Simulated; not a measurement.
# Charge state −1 of Ca_Al in AlN (F-43m), part 2 of 2

How does the lattice of AlN (F-43m) respond to Ca_Al at charge −1, and which states lie at the filling edge? The model is a cell of 54 host atoms with 1 Al taken out and 1 Ca put in.

Plane-wave PAW DFT, r2SCAN; relaxation and single points of a defect supercell at fixed charge in a uniform background.

So far: Starting point; Relaxing the atoms, r2SCAN.

## Step 3: Single point

Level of this step: plane-wave PAW DFT, r2SCAN; single point of a charged defect supercell on the structure relaxed with r2SCAN; PAW set soft_1.

Defect states can disperse in a cell of this size, so the energy is taken again at a 2×2×2 shifted mesh, on the relaxed structure. This run also reports how far each state near the gap is spread.

The sampling is now a 2×2×2 shifted mesh.

qm1.point/input.yaml reads:

```yaml
crystal:
  checkpoint: "../qm1.relax.run"
  host: checkpoint
total_charge: -1
basis:
  ecutwfc: 500
  xc_grid: 2
hamiltonian:
  xc: r2scan
  pseudopotentials: { kind: paw, paw: { folder: soft_1 } }
kpoints:
  mp_grid: { grid: [2, 2, 2], shift: [0.5, 0.5, 0.5] }
scf:
  occupations: { method: fermi_dirac, width: 0.01 }
  max_iter: 80
output:
  forces: true
  eigenvalues: true
  charged_corrections:
    epsilon: 4.64
    static_epsilon: 8.51
    defect_position: [0.333333, 0.666667, 0.666667]
  eigenstates: { localisation: true }
  populations: true
  band_densities: [{ bands: [v1, v1] }, { bands: [c1, c1] }]
  write_density: true
  write_potential: true
  volumetric_format: npy
checkpoint:
  read: "../qm1.relax.run"
  write: "../qm1.point.run"
  compress: false
  write_wavefunctions: false
  write_every: 100000
```

The run is started by

```
$ dft run input.yaml --threads 4 --pin off --max-ram 7536MiB --backend cpu --events-out ev --progress --plain --runs-dir out
```

Numbers of over 12 decimals in the logs are rounded to 6 here.

What it wrote:

```text
[...]
crystal.checkpoint: the structure is that of <dir>, a `relax` run, at its step 5: its result, under r2scan at a charge of -1 e; 54 atoms read, 0 with a starting moment; crystal.structure_sha256 for this input is
[...]
Crystal: 54 atoms, lattice volume = 563.102 Å³
Basis set: ecut = 500 eV, 14331 PW (Γ), exchange–correlation on 144×144×144 points (8 copies of the dense FFT grid, shifted against one another)
Bands: 166, of which v1, the nominal top of the filled ones, is band 112 counted from 1 (111 counted from 0)
Symmetry: 1 space group operations
[...]
k-points: 4 of 8 (time reversal used)
[...]
SCF iter   7: F=-26336.315349 eV  HF=-26336.315349 eV  |F-HF|=5.78e-9  |Δ(HF+E_count)|=   3.02e-8  Δρ=1.47e-6  dr2=1.17e-8  dr2_τ=1.49e-9  ethr=4.46e-11  ⟨swp⟩=15.5  Hψ=4939  notcnv=0
SCF 1 converged in 7 iterations: F = -26336.315349 eV  dr2 = 1.17e-8
[...]
SCF converged after 7 iterations
Free energy (F): -26336.315349 eV
[...]
Internal energy: -26336.315349 eV  (E = F + TS)
E sigma→0 (E₀):  -26336.315349 eV
Fermi energy:    9.465754 eV
[...]
--- Forces (eV/Å), atoms counted from 1 ---
  atom   1  Al     0.03937180     0.04416234     0.05217345
  atom   2  N     -0.04043878    -0.04114630    -0.04493154
  [... 2 atoms left out ...]
  atom   5  Al     0.03554056     0.01922157     0.02612878
  [... 12 atoms left out ...]
  atom  18  N     -0.07627516    -0.02758370    -0.03317129
  [... 2 atoms left out ...]
  atom  21  Al     0.02645563     0.02213068     0.03038782
  [... 1 atom left out ...]
  atom  23  Al     0.04777020     0.00155592     0.05348389
  [... 6 atoms left out ...]
  atom  30  N     -0.03503616    -0.07113483    -0.03547056
  atom  31  Al     0.05329453     0.04868477     0.00518202
  [... 2 atoms left out ...]
  atom  34  N     -0.03344728    -0.03309896    -0.07011616
  atom  35  Ca     0.13005600     0.12697862     0.12910683
  atom  36  N     -0.13293454    -0.13685187    -0.14035043
  [... 16 atoms left out ...]
  atom  53  Al     0.00352546     0.05358115     0.05794840
  [... 1 atom left out ...]
  max |Σ_I F_I| component: 9.42e-3 eV/Å
--- Charged-cell corrections in eV (Makov–Payne, q = -1.000 e, ε = 4.640 of the electrons, 8.510 with the ions) ---
[...]
E_corr1          = +0.542727  (monopole, q²α_M/2εL)
  F Makov-Payne    = n/a  (the rows are of the electrons' constant alone; dft place-levels tells what screens the charge)
[...]
--- Band table (eV) ---
[...]
[... further k-points left out ...]
--- Löwdin populations: 54 sites ---
  site symbol       q [e]
     0     Al      1.9013
     1      N      6.0511
  [... 2 atoms left out ...]
     4     Al      1.9277
  [... 12 atoms left out ...]
    17      N      6.1956
  [... 2 atoms left out ...]
    20     Al      1.9276
  [... 1 atom left out ...]
    22     Al      1.9266
  [... 6 atoms left out ...]
    29      N      6.1956
    30     Al      1.9267
  [... 2 atoms left out ...]
    33      N      6.1956
    34     Ca      8.1788
    35      N      6.1928
  [... 16 atoms left out ...]
    52     Al      1.9266
  [... 1 atom left out ...]
  spilling = 0.009066 (of n_electrons = 224.000000)
--- Band densities, each state counted as filled ---
  window                                       electrons  max residual (eV)  cut levels
  bands: [v1, v1]                               2.000000             3.2e-9           0
  bands: [c1, c1]                               2.000000             1.5e-4           0
```

Wall time 52 s (4 threads of Arm Neoverse V1, shared host); peak memory 2.5 GiB.

Reading the cycles: dr2 is the Hartree energy of the density residual (eV), the measure of convergence; HF is the Harris–Foulkes estimate of the energy, which meets the free energy F at convergence.

Under r2SCAN at a 2×2×2 shifted mesh the largest force component on this structure is 0.14 eV/Å, so it isn't at rest in these settings.

From eigenstates.tsv, first k-point; energies on the run's zero. The participation number counts the atoms that a state is spread over, of 54; bands count from 0.

| spin | band | energy (eV) | occupation | participation | largest share on | share |
| --- | --- | --- | --- | --- | --- | --- |
| both | 106 | 6.568 | 2.00 | 27.4 | N36 | 0.08 |
| both | 107 | 6.731 | 2.00 | 32.0 | N36 | 0.06 |
| both | 108 | 6.731 | 2.00 | 31.9 | N36 | 0.06 |
| both | 109 | 7.493 | 2.00 | 3.8 | N36 | 0.49 |
| both | 110 | 7.663 | 2.00 | 4.9 | N30 | 0.38 |
| both | 111 | 7.667 | 2.00 | 4.9 | N18 | 0.38 |
| both | 112 | 11.895 | 0.00 | 49.6 | Ca35 | 0.03 |
| both | 113 | 12.013 | 0.00 | 49.5 | Ca35 | 0.03 |
| both | 114 | 12.014 | 0.00 | 49.5 | Al15 | 0.03 |
| both | 115 | 12.179 | 0.00 | 53.1 | N38 | 0.02 |
| both | 116 | 12.679 | 0.00 | 44.5 | Ca35 | 0.05 |

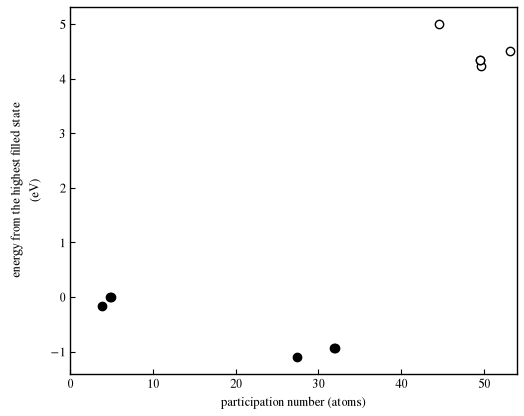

States next to the filling edge at the first k-point: energy against spread. Filled marks are occupied, open marks empty.

Under r2SCAN at the first k-point of a 2×2×2 shifted mesh, the highest filled state is spread over 5 of 54 atoms, and the lowest empty one, 4.23 eV above it, is spread over 50 of 54 atoms.

Valence electrons by atom (Löwdin), nearest atoms first, with the excess over far atoms of the same element, which can also hold differences between inequivalent host sites (the log counts sites from 0):

| atom | distance from the centre (Å) | electrons | excess |
| --- | --- | --- | --- |
| Ca35 | 0.02 | 8.179 | - |
| N36 | 2.15 | 6.193 | 0.133 |
| N34 | 2.15 | 6.196 | 0.135 |
| N18 | 2.16 | 6.196 | 0.135 |
| N30 | 2.16 | 6.196 | 0.135 |
| Al23 | 3.11 | 1.927 | 0.029 |
| Al53 | 3.11 | 1.927 | 0.029 |
| Al21 | 3.11 | 1.928 | 0.030 |

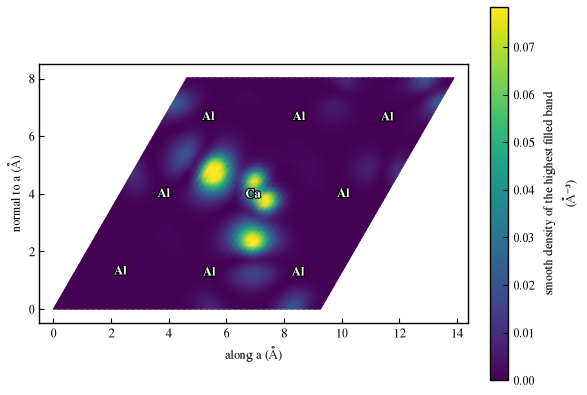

Smooth density of the highest filled band in the ac plane at fractional y = 0.667, through the centre, with atoms of Al and Ca within 0.45 Å of it.

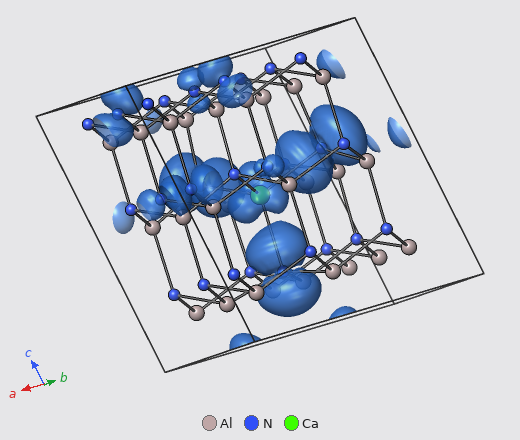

Surface of smooth density of the highest filled band = 0.022 Å⁻³, which holds about 70 % of the integral of its size.

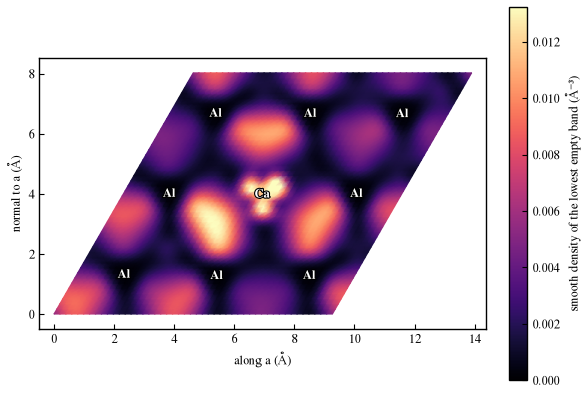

Smooth density of the lowest empty band in the ac plane at fractional y = 0.667, through the centre, with atoms of Al and Ca within 0.45 Å of it.

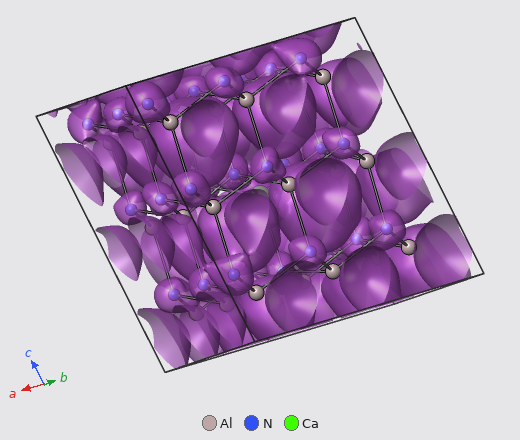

Surface of smooth density of the lowest empty band = 0.0036 Å⁻³, which holds about 70 % of the integral of its size.

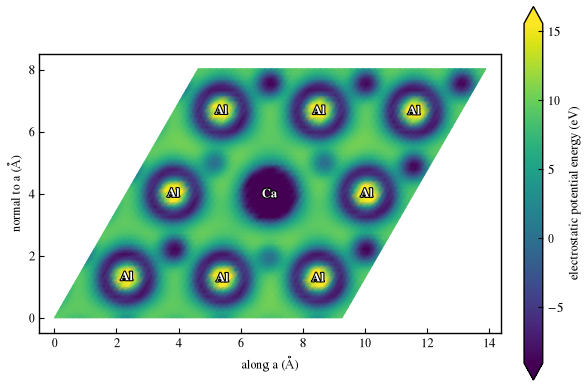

Electrostatic potential energy in the ac plane at fractional y = 0.667, through the centre, with atoms of Al and Ca within 0.45 Å of it. With pseudopotentials it is smooth inside the atoms' cores, unlike the true potential.

From the caveats of place-levels on the r2SCAN run of this state at a 2×2×2 shifted mesh, each cut to its opening words:

- charge −1: its alignment with the host at atomic sites is doubtful: the mean over the far sites moves by +0.3220 eV from their farther parts to their nearer, more than [...]

## Step 4: Outcome

```json
{
 "charge": "−1",
 "total moment": "none, the run has no spin polarisation",
 "energy gained in the first finished relaxation of this state as set up": "5.36 eV, from the randomly displaced start",
 "largest displacement from the ideal sites": "0.27 Å",
 "neighbours of Ca35": "N 2.15, N 2.15, N 2.15, N 2.17, Al 3.10, Al 3.10, Al 3.10, Al 3.11, Al 3.12, Al 3.12, Al 3.12, Al 3.12, Al 3.12, Al 3.12 Å",
 "correction by place-levels, image charge and alignment (r2SCAN)": "0.07 eV",
 "move of Ca35 off its site": "0.02 Å",
 "highest filled state at the first k-point": "spread over 5 of 54 atoms",
 "lowest empty state at the first k-point": "4.23 eV above it, spread over 50 of 54 atoms"
}
```

At charge −1 the cell relaxes by 5.36 eV from its start (a figure that depends in part on that start) in its first finished relaxation; after the last one (r2SCAN) atoms stand up to 0.27 Å from the ideal sites; at the first k-point the highest filled state is spread over 5 of 54 atoms and the lowest empty one lies 4.23 eV above it. place-levels (r2SCAN) holds charge −1 at 0 μB, and puts (0/−1) at 1.10 eV above the valence top, with a gap of 3.92 eV. The energy fell by 5.361 eV from the randomly displaced start; against the sites as typed, N18 ends farthest off, by 0.27 Å, once the mean shift is taken out. Against a neutral run at the same places, place-levels reads the difference in charge as narrow (1.20 Å where it is widest against the cell, wide from 1.31 Å); the carrier so read can be that of either run. Limits: r2SCAN makes the gap too small and tends to spread out bound carriers; force components of up to 0.14 eV/Å remain in a run at the final settings.

[Logs are printed without paths, hosts, clocks, repeated set-up lines and the standing remarks that a program may print on its own settings, such as how far it seeks lower states.]

[Hosts, paths, dates, database ids (printed as entryN), source tags and the programs' standing remarks are cut or masked in the printed files.]

[A defect's name tells the site on which it was built; relaxed atoms can leave that site.]

[For some hosts the program warned that the k-mesh of the response run may be too coarse for force constants and the static dielectric constant; such warnings are not shown here.]
